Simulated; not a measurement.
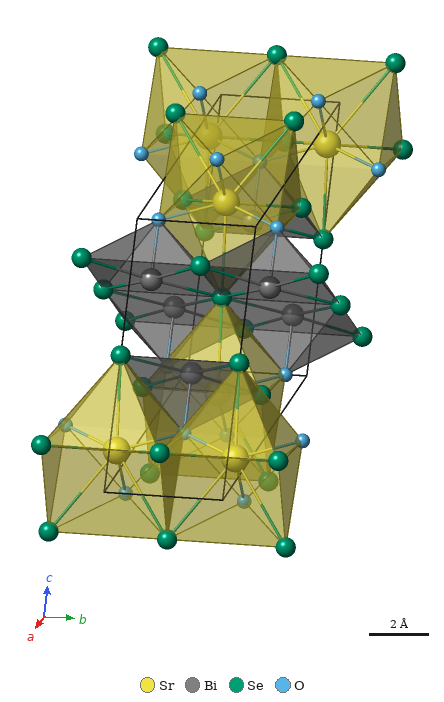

Figure 1. The structure as given in the input (polyhedral view of the cell 2 times as large as that of the calculation, set on its symmetry axes, seen slightly off an axis; polyhedra are completed across the faces of the cell).

Run report: Sr2Bi2Se3O2, single-point calculation

System: Sr2Bi2Se3O2 (C2/m, 9 atoms in the cell).
Method: DFT PBEsol, scalar-relativistic, plane waves, PAW, no spin polarisation.

The structure derives from a Materials Project entry. Figures and captions count atoms from 1; the log counts them from 0 in places.

## Input file
```yaml
crystal:
  lattice:
    - [0.0, -4.136429, 0.0]
    - [-6.8818759644, -2.0682145, 0.0]
    - [-1.4720601877, -2.0682145, -8.078612]
  atoms:
    - { symbol: Sr, position: [0.107243, 0.681646, 0.103868] }
    - { symbol: Sr, position: [0.892757, 0.318354, 0.896132] }
    - { symbol: Bi, position: [0.309349, 0.74418, 0.637122] }
    - { symbol: Bi, position: [0.690651, 0.25582, 0.362878] }
    - { symbol: Se, position: [0.0, 0.5, 0.5] }
    - { symbol: Se, position: [0.3704375, 0.042255, 0.21687] }
    - { symbol: Se, position: [0.6295625, 0.957745, 0.78313] }
    - { symbol: O, position: [0.6872725, 0.479092, 0.146363] }
    - { symbol: O, position: [0.3127275, 0.520908, 0.853637] }
basis:
  ecutwfc: 420
  fft_grid_basis: typed
kpoints:
  mp_grid: { grid: [6, 6, 6] }
hamiltonian:
  xc: pbesol
  pseudopotentials: { kind: paw }
scf:
  occupations: { method: gaussian, width: 0.05 }
output:
  forces: true
  stress: true
  eigenvalues: true
  bader: true
  write_density: true
  volumetric_format: npy
```

Machine: 2 threads of Arm Neoverse N1, 98 GiB of memory available, shared host.

Launch command:
```bash
dft run input.yaml --threads 2 --pin off --max-ram 4096MiB --backend cpu --events-out ev --progress --plain --runs-dir out
```

## What the program printed
```
Engine: dft, aarch64-unknown-linux-gnu
Pseudopotentials: kind: paw
Pseudopotential: Sr, paw, valence charge 10, recommended cutoff 420 eV (normal), Sr.paw
Pseudopotential: Bi, paw, valence charge 15, recommended cutoff 420 eV (normal), Bi.paw
Pseudopotential: Se, paw, valence charge 16, recommended cutoff 420 eV (normal), Se.paw
Pseudopotential: O, paw, valence charge 6, recommended cutoff 420 eV (normal), O.paw
Functional definition: PBEsol
  exchange = pbesol_x
  correlation = pbesol_c
Crystal: 9 atoms, lattice volume = 229.969 Å³
Basis set: ecut = 420 eV, 4479 PW (Γ), exchange–correlation on 60×100×120 points (8 copies of the dense FFT grid, shifted against one another)
Bands: 66, of which v1, the nominal top of the filled ones, is band 55 counted from 1 (54 counted from 0)
Symmetry: 4 space group operations
Space group: C2/m (ITA 12), of the structure as read, at distance tolerance 6.1e-5 Å
k-points: 68 of 216
Non-local potential: Sr, projectors of the file, l = 0: 3, l = 1: 2, l = 2: 2
Non-local potential: Bi, projectors of the file, l = 0: 2, l = 1: 2, l = 2: 2, l = 3: 2
Non-local potential: Se, projectors of the file, l = 0: 2, l = 1: 2, l = 2: 3, l = 3: 1
Non-local potential: O, projectors of the file, l = 0: 2, l = 1: 2, l = 2: 1
PAW form: soft (Blöchl's): semilocal exchange-correlation on the pseudo side does not see the compensation charge
PAW frozen core: Sr, regenerated for the run's functional, and the local potential with it (the file was generated under x = pbe(κ = 0.804, μ = 0.2195149727645171), c = pbe(β = 0.06672455060314922))
PAW frozen core: Bi, regenerated for the run's functional, and the local potential with it (the file was generated under x = pbe(κ = 0.804, μ = 0.2195149727645171), c = pbe(β = 0.06672455060314922))
PAW frozen core: Se, regenerated for the run's functional, and the local potential with it (the file was generated under x = pbe(κ = 0.804, μ = 0.2195149727645171), c = pbe(β = 0.06672455060314922))
PAW frozen core: O, regenerated for the run's functional, and the local potential with it (the file was generated under x = pbe(κ = 0.804, μ = 0.2195149727645171), c = pbe(β = 0.06672455060314922))
PAW one-centre angular grid: Sr, 110 points (default); XC on 64 Gauss nodes
PAW one-centre angular grid: Bi, 590 points (default); XC on 64 Gauss nodes
PAW one-centre angular grid: Se, 590 points (default); XC on 64 Gauss nodes
PAW one-centre angular grid: O, 110 points (default); XC on 64 Gauss nodes
Initial density: superposition of atomic densities (neutral atoms: chi_scale 0, normalization atom), corrected by the library's trained network
Initial wavefunctions: pseudopotential atomic-orbital guess
Functional: x = pbesol(κ = 0.804, μ = 0.12345679012345678), c = pbesol(β = 0.046)
SCF iter   1: F=—  HF=-48871.467885 eV  |F-HF|=—  |Δ(HF+E_count)|=         —  Δρ=7.39e-3  dr2=1.25e-1  ethr=1.77e-3  ⟨swp⟩=8.6  Hψ=20764  notcnv=0  defer=51
preconditioner: auto → Resta (q_TF=auto, 2.413 Å⁻¹)  ε∞=3.4  [insulator: Δε(μ)=1.138 eV  Ē_g=11.746 eV  σ=0.050 eV  W_gap=1.00  n_scr=54 (ndim 8)  ℏωp=18.3 eV  f_vac=0.026  D(μ)=0.00/eV (n_scr^D=0)  ε∞_Penn≈3.4]
SCF iter   2: F=—  HF=-48871.448315 eV  |F-HF|=—  |Δ(HF+E_count)|=   1.96e-2  Δρ=3.73e-3  dr2=3.60e-2  ethr=1.14e-4  ⟨swp⟩=2.1  Hψ=7442  notcnv=0  defer=382
SCF iter   3: F=—  HF=-48871.442455 eV  |F-HF|=—  |Δ(HF+E_count)|=   5.86e-3  Δρ=1.01e-3  dr2=2.85e-3  ethr=3.27e-5  ⟨swp⟩=2.0  Hψ=6325  notcnv=0  defer=246
automatic band count: iteration 3 solves 64 bands in place of 66: the levels show a gap, and the empty bands left out lie too high to hold charge; the band table lists the bands solved (type scf.n_extra_bands for more)
SCF iter   4: F=—  HF=-48871.442247 eV  |F-HF|=—  |Δ(HF+E_count)|=   2.09e-4  Δρ=3.05e-4  dr2=2.58e-4  ethr=2.59e-6  ⟨swp⟩=2.0  Hψ=5221  notcnv=0  defer=246
SCF iter   5: F=—  HF=-48871.442280 eV  |F-HF|=—  |Δ(HF+E_count)|=   3.31e-5  Δρ=1.15e-4  dr2=2.90e-5  ethr=2.35e-7  ⟨swp⟩=2.0  Hψ=5393  notcnv=0  defer=246
SCF iter   6: F=—  HF=-48871.442567 eV  |F-HF|=—  |Δ(HF+E_count)|=   2.87e-4  Δρ=3.08e-5  dr2=3.34e-6  ethr=2.64e-8  ⟨swp⟩=2.0  Hψ=7520  notcnv=0  defer=247
SCF iter   7: F=—  HF=-48871.442568 eV  |F-HF|=—  |Δ(HF+E_count)|=   9.64e-7  Δρ=1.29e-5  dr2=4.70e-7  ethr=3.04e-9  ⟨swp⟩=2.0  Hψ=7843  notcnv=0  defer=247
SCF iter   8: F=-48871.442568 eV  HF=-48871.442568 eV  |F-HF|=2.57e-8  |Δ(HF+E_count)|=   3.22e-7  Δρ=3.80e-6  dr2=3.97e-8  ethr=9.09e-11  ⟨swp⟩=11.4  Hψ=20982  notcnv=0
SCF 1 converged in 8 iterations: F = -48871.442568 eV  dr2 = 3.97e-8
  greatest PAW one-centre occupation: 1.000 electrons in one spin orbital (limit 2), on the Se atom at site 4 (counted from 0), in its partial waves of l = 2
SCF converged after 8 iterations
Free energy (F): -48871.442568 eV
Harris-Foulkes:  -48871.442568 eV  (|F-HF|=2.57e-8)
Internal energy: -48871.442568 eV  (E = F + TS)
E sigma→0 (E₀):  -48871.442568 eV
Fermi energy:    8.327760 eV
--- Per-component energies (eV) ---
  E_band       = -1582.855645
  E_kinetic    = 1794.958732
  E_local      = -13005.869392  (includes V_loc(G=0)·N_el)
  E_nonlocal   = -146.523080
  E_hartree    = 5471.872651
  E_xc         = -1100.498541
  E_vxc        = -1093.504223  (∫ρ·V_xc dr)
  E_paw        = -32215.571322  (= ΣΔE_a)
  E_vpaw       = -75.663462  (= ΣTr[D̂ρ^β])
  E_aug_tail   = 0.002002  (compensation charges beyond the density's cutoff)
  E_ewald      = -9673.357743
  E_core_change = 3.544126  (= ΣΔE_core)
  E_smearing   = -0.000000  (= −TS)
  E_closure    = -0.000000  (closes the sum)
  Σ components = -48871.442568   (vs F -48871.442568, Δ=0.00e0)
--- Forces (eV/Å), atoms counted from 1 ---
  atom   1  Sr     0.26414266     0.00000000     0.05462017
  atom   2  Sr    -0.26414266     0.00000000    -0.05462017
  atom   3  Bi     0.24446814     0.00000000    -0.33295888
  atom   4  Bi    -0.24446814     0.00000000     0.33295888
  atom   5  Se     0.00000000     0.00000000     0.00000000
  atom   6  Se    -0.07015757     0.00000000    -0.05765047
  atom   7  Se     0.07015757     0.00000000     0.05765047
  atom   8  O      0.17336698     0.00000000    -0.19070662
  atom   9  O     -0.17336698     0.00000000     0.19070662
  max |Σ_I F_I| component: 2.78e-17 eV/Å
--- Stress (GPa, compression-positive) ---
       -3.032887       0.000000       0.188767
        0.000000      -3.016178       0.000000
        0.188767       0.000000      -3.329702
  P = ⅓ Tr σ = -3.1263 GPa (-31.263 kbar)
--- Band table (eV; the first three rows and the last of 68) ---
  k-point 0: bands = ["-39.1073", "-39.1053", "-39.0329", "-39.0131", "-38.9974", "-38.9788", "-38.9788", "-38.9759", "-38.9757", "-38.9147", "-38.9145", "-38.9145", "-38.9144", "-38.8946", "-38.8946", "-26.1767", "-26.1498", "-15.1385", "-15.1357", "-15.0818", "-15.0761", "-15.0755", "-15.0720", "-15.0022", "-14.9999", "-14.9991", "-14.9972", "-9.9506", "-9.6449", "-8.3207", "-8.1802", "-8.1461", "-8.1046", "-7.8270", "-7.7160", "-5.1930", "-4.4789", "-4.2553", "-2.0827", "-1.3485", "3.7884", "4.1209", "4.4121", "4.7217", "4.7879", "4.8305", "5.6170", "5.7941", "6.1996", "6.2797", "6.3044", "6.4640", "6.6682", "6.7174", "7.2960", "8.9121", "9.9405", "10.4572", "10.5458", "11.2470", "11.7859", "11.7955", "12.1853", "12.6245"]
  k-point 1: bands = ["-39.1073", "-39.1053", "-39.0329", "-39.0131", "-38.9974", "-38.9788", "-38.9788", "-38.9759", "-38.9757", "-38.9147", "-38.9145", "-38.9145", "-38.9144", "-38.8946", "-38.8946", "-26.1767", "-26.1498", "-15.1383", "-15.1359", "-15.0818", "-15.0762", "-15.0755", "-15.0720", "-15.0022", "-15.0000", "-14.9991", "-14.9972", "-9.9487", "-9.6512", "-8.3170", "-8.1803", "-8.1464", "-8.1046", "-7.8265", "-7.7084", "-5.1994", "-4.4953", "-4.2419", "-2.1221", "-1.2992", "3.7335", "4.1803", "4.4300", "4.6962", "4.7363", "4.8980", "5.4957", "5.9849", "6.1774", "6.2276", "6.3727", "6.3956", "6.6876", "6.7032", "7.2485", "9.0127", "9.9062", "10.3149", "10.4806", "11.2932", "11.5913", "12.0931", "12.2627", "12.6111"]
  k-point 2: bands = ["-39.1073", "-39.1053", "-39.0329", "-39.0131", "-38.9974", "-38.9788", "-38.9788", "-38.9759", "-38.9757", "-38.9147", "-38.9145", "-38.9145", "-38.9144", "-38.8946", "-38.8946", "-26.1767", "-26.1498", "-15.1379", "-15.1362", "-15.0818", "-15.0762", "-15.0755", "-15.0720", "-15.0022", "-15.0001", "-14.9990", "-14.9972", "-9.9446", "-9.6640", "-8.3097", "-8.1804", "-8.1470", "-8.1045", "-7.8253", "-7.6930", "-5.2126", "-4.5229", "-4.2201", "-2.1897", "-1.2115", "3.6787", "4.1875", "4.4119", "4.6933", "4.7891", "4.9753", "5.4193", "6.0309", "6.0727", "6.2922", "6.4058", "6.4059", "6.6764", "6.7278", "7.1575", "9.1758", "9.8411", "10.0951", "10.3747", "11.3824", "11.4145", "12.3291", "12.4584", "12.6775"]
  k-point 67: bands = ["-39.1073", "-39.1052", "-39.0329", "-39.0132", "-38.9973", "-38.9789", "-38.9788", "-38.9757", "-38.9756", "-38.9147", "-38.9145", "-38.9145", "-38.9145", "-38.8945", "-38.8945", "-26.1528", "-26.1511", "-15.1288", "-15.1265", "-15.0950", "-15.0880", "-15.0628", "-15.0577", "-15.0076", "-15.0072", "-14.9988", "-14.9973", "-9.9872", "-9.9811", "-8.3385", "-8.3040", "-8.1945", "-8.1910", "-7.4869", "-7.4757", "-4.2615", "-4.0303", "-3.7995", "-2.5801", "-2.3624", "3.1156", "3.3020", "3.9172", "4.3385", "4.5730", "4.5863", "5.3742", "5.6086", "5.6834", "5.9001", "6.0180", "6.2751", "6.5420", "6.7286", "6.8634", "9.5249", "9.9542", "10.5548", "10.6633", "11.6382", "12.0321", "12.3718", "12.5328", "12.8775"]
--- Bader charges: 9 sites ---
  site symbol  charge [e]  shift [e]
     0     Sr      1.5392     0.0001
     1     Sr      1.5392     0.0001
     2     Bi      1.2272     0.0006
     3     Bi      1.2272     0.0006
     4     Se     -0.9510     0.0000
     5     Se     -1.0084     0.0000
     6     Se     -1.0085     0.0000
     7      O     -1.2823     0.0005
     8      O     -1.2823     0.0005
  estimated error of the sums over rays = 3.3e-4 e
```

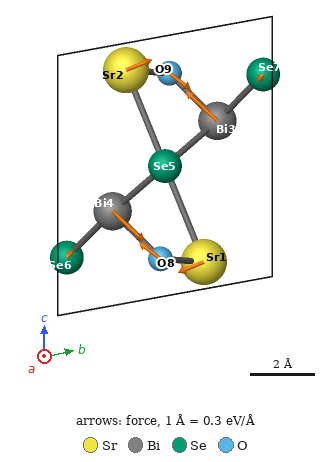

Figure 2. Forces on the atoms as orange arrows (ball-and-stick view of the cell of the calculation, along the a axis; atoms are numbered from 1 in the order of the input). The largest act on Bi3, Bi4 (0.41 eV/Å); Sr1, Sr2 (0.27 eV/Å); O8, O9 (0.26 eV/Å). The geometry is not a stationary point of this energy.

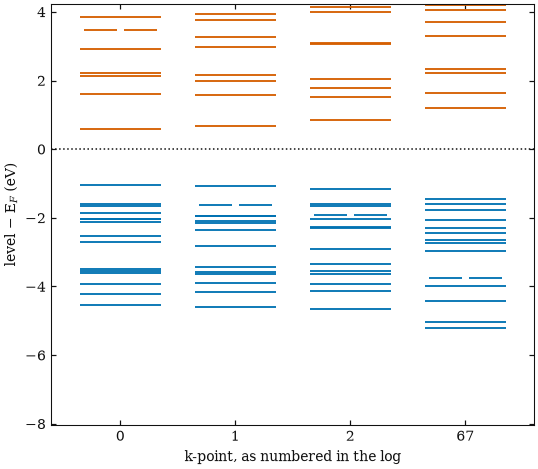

Figure 3. Kohn–Sham levels near the Fermi level (dotted) at the few k-points that the log prints; levels within 0.02 eV of each other stand side by side. Among these points the highest filled and lowest empty levels are 1.62 eV apart; the gap on the full mesh, 1.17 eV, has an edge at a point that isn't printed.

## Results in brief

- outcome: converged
- space group (tolerance 0.01 Å): C2/m (12)
- electrons treated: 110
- free energy: −48871.4426 eV
- Fermi energy: 8.328 eV
- gap on the k-point mesh: 1.17 eV
- pressure: −3.13 GPa
- largest force (length of the vector): 0.413 eV/Å
- wall time: 1.8 min (CPU time 3.6 min)
- peak memory: 0.97 GiB

Spin–orbit coupling is left out, which matters for Bi.
